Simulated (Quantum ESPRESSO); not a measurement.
# SiC (Moissanite): converging a phonon run, part 2 of 9

Aim: how the phonons of SiC (Moissanite) move with one setting, and at what cost.

Quantum ESPRESSO 7.5; DFT LDA, scalar-relativistic, plane waves, PseudoDojo norm-conserving pseudopotentials.

So far. Step 2 (A first look): A gap of 2.2 eV opens on this mesh, so the crystal is taken as an insulator; the start stands at -4.5 GPa. Step 4 (Self-consistent run for the response): The cell stands at -0.077 GPa, close enough for phonons. The relaxed cell has a = 3.054, c = 5.012 Å (conventional setting).

### Step 5. Linear response at Γ

At q = 0 one unit cell holds all displacements; symmetry groups them into irreducible representations that are solved one by one. The response to a field gives ε∞ and the Born charges, which polar modes need.

Contents of ph.in:

```
phonons
 &inputph
    prefix='x',
    outdir='./tmp',
    fildyn='g.dyn',
    tr2_ph=1.0d-18,
    epsil=.true.,
 /
0.000000000000 0.000000000000 0.000000000000
```

Started as:

```sh
> OMP_NUM_THREADS=1 mpirun -n 4 ph.x -nk 4 -in ph.in > ph.out
```

Output:

```text
[banners, grids, parts of the stress and lines that vanish by symmetry left out]
[banner, memory and clock lines left out]
Program PHONON v.7.5

     ./tmp/x.save/

     IMPORTANT: XC functional enforced from input :
     Exchange-correlation= PW
                           (   1   4   0   0   0   0   0)
     Any further DFT definition will be discarded
     Please, verify this is what you really want

     G-vector sticks info

     Reading collected, re-writing distributed wavefunctions in ./tmp/

     Number and degeneracy of irreps per q-point
       N         xq(1)         xq(2)         xq(3)   N irreps
       1   0.000000000   0.000000000   0.000000000       8
        1   1   1   1   2   2   2   2

     Calculation of q =    0.0000000   0.0000000   0.0000000

     phonons

     bravais-lattice index     =            0
     lattice parameter (alat)  =       5.7713  a.u.
     unit-cell volume          =     273.2194 (a.u.)^3
     number of atoms/cell      =            4
     number of atomic types    =            2
     kinetic-energy cut-off    =      82.0000  Ry
     charge density cut-off    =     328.0000  Ry
     convergence threshold     =      1.0E-18
     beta                      =       0.7000
     number of iterations used =            4
     Exchange-correlation= PW
                           (   1   4   0   0   0   0   0)

     celldm(1)=    5.77132  celldm(2)=    0.00000  celldm(3)=    0.00000
     celldm(4)=    0.00000  celldm(5)=    0.00000  celldm(6)=    0.00000

     crystal axes: (cart. coord. in units of alat)
               a(1) = (  1.0000  0.0000  0.0000 )
               a(2) = ( -0.5000  0.8660  0.0000 )
               a(3) = (  0.0000  0.0000  1.6412 )

     reciprocal axes: (cart. coord. in units 2 pi/alat)
               b(1) = (  1.0000  0.5774 -0.0000 )
               b(2) = (  0.0000  1.1547  0.0000 )
               b(3) = (  0.0000 -0.0000  0.6093 )

     Atoms inside the unit cell:

     Cartesian axes

     site n.  atom      mass           positions (alat units)
        1  Si     28.0850   tau(    1) = (   -0.00000    0.57735    0.00754  )
        2  Si     28.0850   tau(    2) = (    0.50000    0.28868    0.82813  )
        3  C      12.0110   tau(    3) = (   -0.00000    0.57735    0.62431  )
        4  C      12.0110   tau(    4) = (    0.50000    0.28868    1.44490  )

     Computing dynamical matrix for
                    q = (   0.0000000   0.0000000   0.0000000 )

     13 Sym.Ops. (with q -> -q+G )

     G cutoff =  276.7350  (  27367 G-vectors)     FFT grid: ( 36, 36, 60)
     number of k points=    48
                       cart. coord. in units 2pi/alat
        k(    1) = (   0.0000000   0.0000000   0.0000000), wk =   0.0041152
        k(    2) = (   0.0000000   0.0000000   0.1015530), wk =   0.0082305
        k(    3) = (   0.0000000   0.0000000   0.2031060), wk =   0.0082305
        [... further k-points left out ...]

     PseudoPot. # 1 for Si read from file:
     ./pseudo/Si.upf
     Pseudo is Norm-conserving + core correction, Zval =  4.0
     Using radial grid of 1510 points,  6 beta functions with:
                l(1) =   0
                l(2) =   0
                l(3) =   1
                l(4) =   1
                l(5) =   2
                l(6) =   2

     PseudoPot. # 2 for C  read from file:
     ./pseudo/C.upf
     Pseudo is Norm-conserving + core correction, Zval =  4.0
     Using radial grid of 1234 points,  4 beta functions with:
                l(1) =   0
                l(2) =   0
                l(3) =   1
                l(4) =   1

     Mode symmetry, C_6v (6mm)  point group:

     Electric field:
     Dielectric constant
     Born effective charges as d Force / d E

     Atomic displacements:
     There are    8 irreducible representations

     Representation     1      1 modes -  To be done

     Representation     2      1 modes -  To be done

     Representation     3      1 modes -  To be done

     Representation     4      1 modes -  To be done

     Representation     5      2 modes -  To be done

     Representation     6      2 modes -  To be done

     Representation     7      2 modes -  To be done

     Representation     8      2 modes -  To be done

     Alpha used in Ewald sum =   2.8000

     Electric Fields Calculation

      iter #   1   av.it.:   7.0
      thresh= 1.000E-02 alpha_mix =  0.700 |ddv_scf|^2 =  7.233E-08

      iter #   2   av.it.:  12.3
      thresh= 2.689E-05 alpha_mix =  0.700 |ddv_scf|^2 =  8.474E-10

      iter #   3   av.it.:  12.7
      thresh= 2.911E-06 alpha_mix =  0.700 |ddv_scf|^2 =  9.578E-11

      iter #   4   av.it.:  12.4
      thresh= 9.787E-07 alpha_mix =  0.700 |ddv_scf|^2 =  1.762E-11

      iter #   5   av.it.:  11.9
      thresh= 4.197E-07 alpha_mix =  0.700 |ddv_scf|^2 =  6.821E-14

      iter #   6   av.it.:  11.8
      thresh= 2.612E-08 alpha_mix =  0.700 |ddv_scf|^2 =  1.605E-15

      iter #   7   av.it.:  11.9
      thresh= 4.007E-09 alpha_mix =  0.700 |ddv_scf|^2 =  1.684E-17

      iter #   8   av.it.:  12.3
      thresh= 4.104E-10 alpha_mix =  0.700 |ddv_scf|^2 =  1.029E-19

     End of electric fields calculation

          Dielectric constant in cartesian axis

          (       6.888962863       0.000000001       0.000000000 )
          (       0.000000001       6.888962861       0.000000000 )
          (       0.000000000      -0.000000000       7.192825567 )

          Effective charges (d Force / dE) in cartesian axis without acoustic sum rule applied (asr)

           atom    1  Si    Mean Z*:        2.74880
      Ex  (        2.68170       -0.00000        0.00000 )
      Ey  (       -0.00000        2.68170       -0.00000 )
      Ez  (        0.00000        0.00000        2.88300 )
           atom    2  Si    Mean Z*:        2.74880
      Ex  (        2.68170       -0.00000        0.00000 )
      Ey  (       -0.00000        2.68170       -0.00000 )
      Ez  (        0.00000        0.00000        2.88300 )
           atom    3  C     Mean Z*:       -2.75667
      Ex  (       -2.69361       -0.00000        0.00000 )
      Ey  (       -0.00000       -2.69361        0.00000 )
      Ez  (        0.00000       -0.00000       -2.88279 )
           atom    4  C     Mean Z*:       -2.75667
      Ex  (       -2.69361       -0.00000        0.00000 )
      Ey  (       -0.00000       -2.69361       -0.00000 )
      Ez  (        0.00000       -0.00000       -2.88279 )

          Effective charges Sum: Mean:       -0.01574
             -0.02382       -0.00000        0.00000
             -0.00000       -0.02382       -0.00000
              0.00000       -0.00000        0.00042

          Effective charges (d Force / dE) in cartesian axis with asr applied:
           atom    1  Si    Mean Z*:        2.75274
      E*x (        2.68766        0.00000       -0.00000 )
      E*y (        0.00000        2.68766       -0.00000 )
      E*z (       -0.00000        0.00000        2.88289 )
           atom    2  Si    Mean Z*:        2.75274
      E*x (        2.68766        0.00000        0.00000 )
      E*y (        0.00000        2.68766        0.00000 )
      E*z (       -0.00000        0.00000        2.88289 )
           atom    3  C     Mean Z*:       -2.75274
      E*x (       -2.68766       -0.00000       -0.00000 )
      E*y (       -0.00000       -2.68766        0.00000 )
      E*z (        0.00000       -0.00000       -2.88289 )
           atom    4  C     Mean Z*:       -2.75274
      E*x (       -2.68766       -0.00000       -0.00000 )
      E*y (       -0.00000       -2.68766        0.00000 )
      E*z (        0.00000       -0.00000       -2.88289 )

     Representation #   1 mode #   1

     Self-consistent Calculation

      iter #   1   av.it.:   6.8
      thresh= 1.000E-02 alpha_mix =  0.700 |ddv_scf|^2 =  5.741E-07

      iter #   2   av.it.:  10.9
      thresh= 7.577E-05 alpha_mix =  0.700 |ddv_scf|^2 =  5.784E-09

      iter #   3   av.it.:  11.4
      thresh= 7.605E-06 alpha_mix =  0.700 |ddv_scf|^2 =  1.997E-10

      iter #   4   av.it.:  11.5
      thresh= 1.413E-06 alpha_mix =  0.700 |ddv_scf|^2 =  4.884E-11

      iter #   5   av.it.:  11.2
      thresh= 6.988E-07 alpha_mix =  0.700 |ddv_scf|^2 =  1.888E-13

      iter #   6   av.it.:  11.1
      thresh= 4.346E-08 alpha_mix =  0.700 |ddv_scf|^2 =  2.811E-15

[...]
End of self-consistent calculation

     Convergence has been achieved

     Representation #   2 mode #   2

     Self-consistent Calculation

[...]
End of self-consistent calculation

     Convergence has been achieved

     Representation #   3 mode #   3

     Self-consistent Calculation

[...]
End of self-consistent calculation

     Convergence has been achieved

     Representation #   4 mode #   4

     Self-consistent Calculation

[...]
End of self-consistent calculation

     Convergence has been achieved

     Representation #   5 modes #   5   6

     Self-consistent Calculation

[...]
End of self-consistent calculation

     Convergence has been achieved

     Representation #   6 modes #   7   8

     Self-consistent Calculation

[...]
End of self-consistent calculation

     Convergence has been achieved

     Representation #   7 modes #   9  10

     Self-consistent Calculation

[...]
End of self-consistent calculation

     Convergence has been achieved

     Representation #   8 modes #  11  12

     Self-consistent Calculation

      iter #   1   av.it.:   7.0
      thresh= 1.000E-02 alpha_mix =  0.700 |ddv_scf|^2 =  1.929E-07

      iter #   2   av.it.:  12.5
      thresh= 4.392E-05 alpha_mix =  0.700 |ddv_scf|^2 =  4.064E-09

      iter #   3   av.it.:  12.5
      thresh= 6.375E-06 alpha_mix =  0.700 |ddv_scf|^2 =  3.649E-11

      iter #   4   av.it.:  12.7
      thresh= 6.041E-07 alpha_mix =  0.700 |ddv_scf|^2 =  1.717E-13

      iter #   5   av.it.:  12.4
      thresh= 4.144E-08 alpha_mix =  0.700 |ddv_scf|^2 =  1.938E-15

      iter #   6   av.it.:  12.5
      thresh= 4.402E-09 alpha_mix =  0.700 |ddv_scf|^2 =  1.927E-17

      iter #   7   av.it.:  12.3
      thresh= 4.390E-10 alpha_mix =  0.700 |ddv_scf|^2 =  1.314E-19

     End of self-consistent calculation

     Convergence has been achieved

     Number of q in the star =    1
     List of q in the star:
          1   0.000000000   0.000000000   0.000000000

          Dielectric constant in cartesian axis

          (       6.888962863       0.000000001       0.000000000 )
          (       0.000000001       6.888962861       0.000000000 )
          (       0.000000000      -0.000000000       7.192825567 )

          Effective charges (d Force / dE) in cartesian axis without acoustic sum rule applied (asr)

           atom    1  Si    Mean Z*:        2.74880
      Ex  (        2.68170       -0.00000        0.00000 )
      Ey  (       -0.00000        2.68170       -0.00000 )
      Ez  (        0.00000        0.00000        2.88300 )
           atom    2  Si    Mean Z*:        2.74880
      Ex  (        2.68170       -0.00000        0.00000 )
      Ey  (       -0.00000        2.68170       -0.00000 )
      Ez  (        0.00000        0.00000        2.88300 )
           atom    3  C     Mean Z*:       -2.75667
      Ex  (       -2.69361       -0.00000        0.00000 )
      Ey  (       -0.00000       -2.69361        0.00000 )
      Ez  (        0.00000       -0.00000       -2.88279 )
           atom    4  C     Mean Z*:       -2.75667
      Ex  (       -2.69361       -0.00000        0.00000 )
      Ey  (       -0.00000       -2.69361       -0.00000 )
      Ez  (        0.00000       -0.00000       -2.88279 )

          Effective charges Sum: Mean:       -0.01574
             -0.02382       -0.00000        0.00000
             -0.00000       -0.02382       -0.00000
              0.00000       -0.00000        0.00042

          Effective charges (d Force / dE) in cartesian axis with asr applied:
           atom    1  Si    Mean Z*:        2.75274
      E*x (        2.68766        0.00000       -0.00000 )
      E*y (        0.00000        2.68766       -0.00000 )
      E*z (       -0.00000        0.00000        2.88289 )
           atom    2  Si    Mean Z*:        2.75274
      E*x (        2.68766        0.00000        0.00000 )
      E*y (        0.00000        2.68766        0.00000 )
      E*z (       -0.00000        0.00000        2.88289 )
           atom    3  C     Mean Z*:       -2.75274
      E*x (       -2.68766       -0.00000       -0.00000 )
      E*y (       -0.00000       -2.68766        0.00000 )
      E*z (        0.00000       -0.00000       -2.88289 )
           atom    4  C     Mean Z*:       -2.75274
      E*x (       -2.68766       -0.00000       -0.00000 )
      E*y (       -0.00000       -2.68766        0.00000 )
      E*z (        0.00000       -0.00000       -2.88289 )

     Diagonalizing the dynamical matrix

     q = (    0.000000000   0.000000000   0.000000000 )

 **************************************************************************
     freq (    1) =      -0.026631 [THz] =      -0.888327 [cm-1]
     freq (    2) =      -0.026183 [THz] =      -0.873378 [cm-1]
     freq (    3) =      -0.026183 [THz] =      -0.873378 [cm-1]
     freq (    4) =       7.763898 [THz] =     258.975750 [cm-1]
     freq (    5) =       7.763898 [THz] =     258.975750 [cm-1]
     freq (    6) =      17.958441 [THz] =     599.029100 [cm-1]
     freq (    7) =      23.034426 [THz] =     768.345749 [cm-1]
     freq (    8) =      23.034426 [THz] =     768.345749 [cm-1]
     freq (    9) =      23.130138 [THz] =     771.538356 [cm-1]
     freq (   10) =      24.030546 [THz] =     801.572735 [cm-1]
     freq (   11) =      24.030546 [THz] =     801.572735 [cm-1]
     freq (   12) =      25.277682 [THz] =     843.172702 [cm-1]
 **************************************************************************

     Mode symmetry, C_6v (6mm)  point group:

     freq (   1-   1) =         -0.9  [cm-1]   --> A_1             I+R
     freq (   2-   3) =         -0.9  [cm-1]   --> E_1             I+R
     freq (   4-   5) =        259.0  [cm-1]   --> E_2             R
     freq (   6-   6) =        599.0  [cm-1]   --> B_1
     freq (   7-   8) =        768.3  [cm-1]   --> E_2             R
     freq (   9-   9) =        771.5  [cm-1]   --> A_1             I+R
     freq (  10-  11) =        801.6  [cm-1]   --> E_1             I+R
     freq (  12-  12) =        843.2  [cm-1]   --> B_1
```

Wall time 3.3 min (4 MPI ranks of Arm Neoverse V2, shared host); 13 min of CPU time.

Read from the output:

* miss of the charge sum rule: 0.02382 e
* largest acoustic frequency at the zone centre before the sum rule: -0.89 cm⁻¹
* highest optical zone-centre mode (no LO-TO term): 843.2 cm⁻¹
* lowest optical zone-centre mode: 259.0 cm⁻¹
* mean high-frequency dielectric constant: 6.990
* largest Born charge in size (third of the trace): 2.757 e

Born charge (rows field, columns displacement), before the sum rule (e), principal values of the symmetric part by kind of site:

| atom | atoms with these values | low | middle | high | mean |
| --- | --- | --- | --- | --- | --- |
| Si1 | 2 | 2.68 | 2.68 | 2.88 | 2.75 |
| C3 | 2 | -2.88 | -2.69 | -2.69 | -2.76 |

In full for C3:

```
-2.69  0.00  0.00
 0.00 -2.69  0.00
 0.00  0.00 -2.88
```

High-frequency dielectric tensor:

```
6.89 0.00 0.00
0.00 6.89 0.00
0.00 0.00 7.19
```

The acoustic modes at Γ come out as far as 0.9 cm⁻¹ from zero, where they should vanish, a small numerical error; the Born charges miss their sum rule by 0.024 e, which is fair.

### Step 6. Zone-centre analysis

A rigid shift of the crystal must cost nothing, but grids and finite bases break this; the acoustic sum rule is imposed before the matrix is diagonalised again. With Born charges the intensities follow, and the static dielectric tensor.

Contents of dynmat.in:

```
 &input
    fildyn='g.dyn',
    asr='crystal',
    fileig='dynmat.eig',
    lperm=.true.,
 /
```

Started as:

```sh
> dynmat.x -in dynmat.in > dynmat.out
```

Output:

```text
[banner, memory and clock lines left out]
Program DYNMAT v.7.5

     Reading Dynamical Matrix from file g.dyn
     ...Force constants read
     ...epsilon and Z* read
     Acoustic Sum Rule: || Z*(ASR) - Z*(orig)|| =    1.684641E-02
     Acoustic Sum Rule: ||dyn(ASR) - dyn(orig)||=    3.256025E-06
     A direction for q was not specified:TO-LO splitting will be absent

     Polarizability (A^3 units)
     multiply by 0.333695 for Clausius-Mossotti correction
        18.973344    0.000000    0.000000
         0.000000   18.973344   -0.000000
         0.000000    0.000000   19.952344

     IR activities are in (D/A)^2/amu units

# mode   [cm-1]    [THz]      IR
    1     -0.00   -0.0000    0.0000
    2      0.00    0.0000    0.0000
    3      0.00    0.0000    0.0000
    4    258.98    7.7639    0.0000
    5    258.98    7.7639    0.0000
    6    599.03   17.9584    0.0000
    7    768.35   23.0344    0.0000
    8    768.35   23.0344    0.0000
    9    771.54   23.1302   45.5830
   10    801.57   24.0306   39.6181
   11    801.57   24.0306   39.6181
   12    843.17   25.2777    0.0000

Electronic dielectric permittivity tensor (relative, adimensional)
         6.888963    0.000000    0.000000
         0.000000    6.888963   -0.000000
         0.000000    0.000000    7.192826

 ... with zone-center polar mode contributions
        10.137186    0.000000    0.000000
         0.000000   10.137186    0.000000
         0.000000    0.000000   11.226734

[end of the log left out, with the tail of the file of modes that dynmat.x writes under the same name]
```

Run time: 0.45 s. Hardware: 1 thread.

This step gave:

- mean static dielectric constant: 10.50

Unit eigenvectors of the mass-weighted matrix after the sum rule; no LO-TO term. Modes at Γ, with each element's share of the kinetic energy:

| mode | frequency (cm⁻¹) | symmetry | Si % | C % |
| --- | --- | --- | --- | --- |
| 1 | 0.0 | acoustic | 70 | 30 |
| 2 | 0.0 | acoustic | 70 | 30 |
| 3 | 0.0 | acoustic | 70 | 30 |
| 4 | 259.0 | E2 | 74 | 26 |
| 5 | 259.0 | E2 | 74 | 26 |
| 6 | 599.0 | B1 | 100 | 0 |
| 7 | 768.4 | E2 | 26 | 74 |
| 8 | 768.4 | E2 | 26 | 74 |
| 9 | 771.5 | A1 | 30 | 70 |
| 10 | 801.6 | E1 | 30 | 70 |
| 11 | 801.6 | E1 | 30 | 70 |
| 12 | 843.2 | B1 | 0 | 100 |

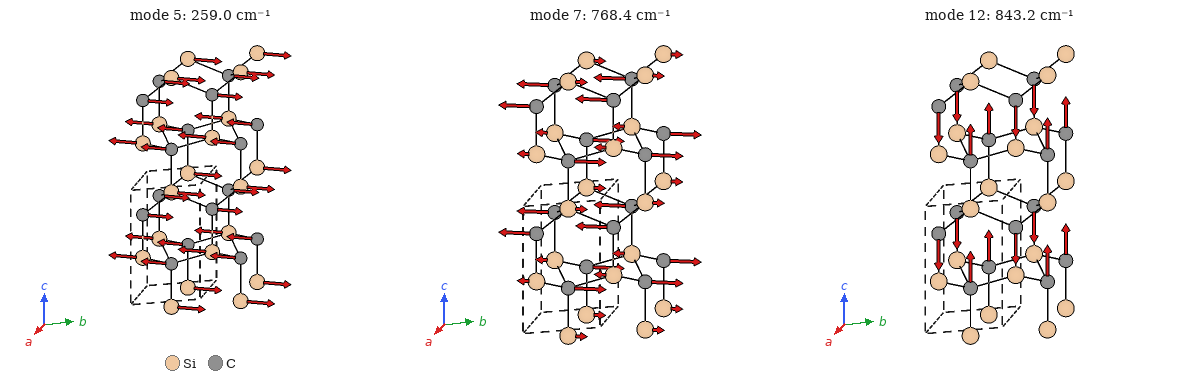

Displacement patterns of modes 5, 7 and 12 at Γ; arrows are exaggerated. 2×2×2 cells are drawn. Some periodic images of atoms are drawn too.

Degenerate modes summed, no LO-TO term. Lines of the infrared spectrum (strongest = 100):

| position (cm⁻¹) | lines merged | label | IR intensity, relative |
| --- | --- | --- | --- |
| 259 | 2 | E2 | 0.0 |
| 599 | 1 | B1 | 0.0 |
| 768 | 2 | E2 | 0.0 |
| 772 | 1 | A1 | 58 |
| 802 | 2 | E1 | 100 |
| 843 | 1 | B1 | 0.0 |

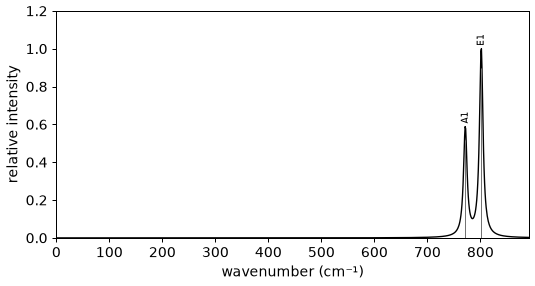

The infrared spectrum, broadened with Lorentzians of width 8 cm⁻¹; bars mark the lines.

Static dielectric tensor (ions relaxed, fixed cell):

```
10.14  0.00  0.00
 0.00 10.14  0.00
 0.00  0.00 11.23
```

The rule moves no optical mode by more than 0.1 cm⁻¹.

### Step 7. The LO-TO splitting (1 0 0)

A longitudinal polar mode sets up a macroscopic field that stiffens it; the term hangs on the direction from which q goes to zero.

Contents of dynmat.in:

```
 &input
    fildyn='g.dyn',
    asr='crystal',
    fileig='dynmat.eig',
    q(1)=1.0,
    q(2)=0.0,
    q(3)=0.0,
 /
```

Started as:

```sh
> dynmat.x -in dynmat.in > dynmat.out
```

Output:

```text
[banner, memory and clock lines left out]
Program DYNMAT v.7.5

     Reading Dynamical Matrix from file g.dyn
     ...Force constants read
     ...epsilon and Z* read
     Acoustic Sum Rule: || Z*(ASR) - Z*(orig)|| =    1.684641E-02
     Acoustic Sum Rule: ||dyn(ASR) - dyn(orig)||=    3.256025E-06

     Polarizability (A^3 units)
     multiply by 0.333695 for Clausius-Mossotti correction
        18.973344    0.000000    0.000000
         0.000000   18.973344   -0.000000
         0.000000    0.000000   19.952344

     IR activities are in (D/A)^2/amu units

# mode   [cm-1]    [THz]      IR
    1     -0.00   -0.0000    0.0000
    2      0.00    0.0000    0.0000
    3      0.00    0.0000    0.0000
    4    258.98    7.7639    0.0000
    5    258.98    7.7639    0.0000
    6    599.03   17.9584    0.0000
    7    768.35   23.0344    0.0000
    8    768.35   23.0344    0.0000
    9    771.54   23.1302   45.5830
   10    801.57   24.0306   39.6181
   11    843.17   25.2777    0.0000
   12    972.36   29.1505   39.6181

[end of the log left out, with the tail of the file of modes that dynmat.x writes under the same name]
```

It took 0.45 s on 1 thread.

Numbers from this step:

```yaml
highest_mode_moved_by_the_lo_to_term: 972.4 cm⁻¹
```

Zone-centre frequencies as printed; negative means imaginary. Modes:

| mode | frequency (cm⁻¹) |
| --- | --- |
| 1 | 0 |
| 2 | 0 |
| 3 | 0 |
| 4 | 259 |
| 5 | 259 |
| 6 | 599 |
| 7 | 768.4 |
| 8 | 768.4 |
| 9 | 771.5 |
| 10 | 801.6 |
| 11 | 843.2 |
| 12 | 972.4 |

The field moves one mode, from 802 to 972 cm⁻¹; the others stay.

(Continued in part 3 of 9.)

[Host names and launcher messages were left out of these logs when they were recorded.]

[Logs are printed without paths, hosts, clocks, repeated set-up lines and the standing remarks that a program may print on its own settings, such as how far it seeks lower states.]

[Hosts, paths, dates, database ids (printed as entryN), source tags and the programs' standing remarks are cut or masked in the printed files.]
